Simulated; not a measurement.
# Neighbours in ZrPbO₃, shell by shell

ZrPbO₃ (space group Imma, No. 74); a = 5.826 Å, b = 8.157 Å and c = 5.870 Å. Cell and atoms were relaxed with PBEsol.

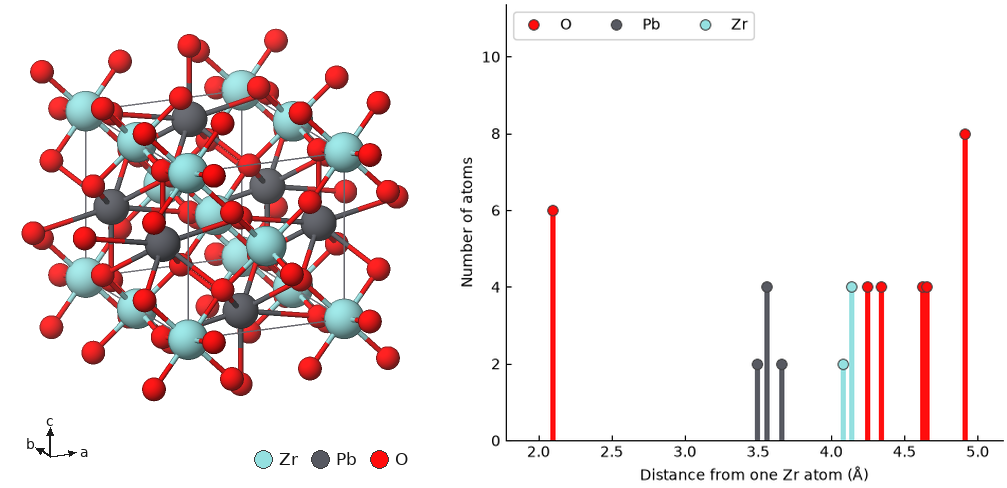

Counting outward from one Zr, the atoms come in shells: 6 O at 2.10 Å, 2 Pb at 3.49 Å, 4 Pb at 3.56 Å and 2 Pb at 3.66 Å. A pair distribution function has its peaks at these distances, each broadened by the atoms' motion. The nearest other Zr atoms lie 4.08 Å away, 1.94 times as far as the first shell.

| distance (Å) | element | atoms |
| --- | --- | --- |
| 2.097 | O | 6 |
| 3.489 | Pb | 2 |
| 3.557 | Pb | 4 |
| 3.660 | Pb | 2 |
| 4.079 | Zr | 2 |
| 4.135 | Zr | 4 |
| 4.242 | O | 4 |
| 4.335 | O | 4 |
| 4.624 | O | 4 |
| 4.652 | O | 4 |
| 4.911 | O | 8 |

The run says nothing on whether this crystal structure is the stable one.

Measured cost: 1.9 min on 4 threads of Intel Xeon Platinum 8259CL at 2.50GHz (Skylake/Cascade Lake), shared host (cell relaxation, PBEsol, ZrPbO3, 10 atoms, k-mesh 8×8×8, cutoff 420 eV).
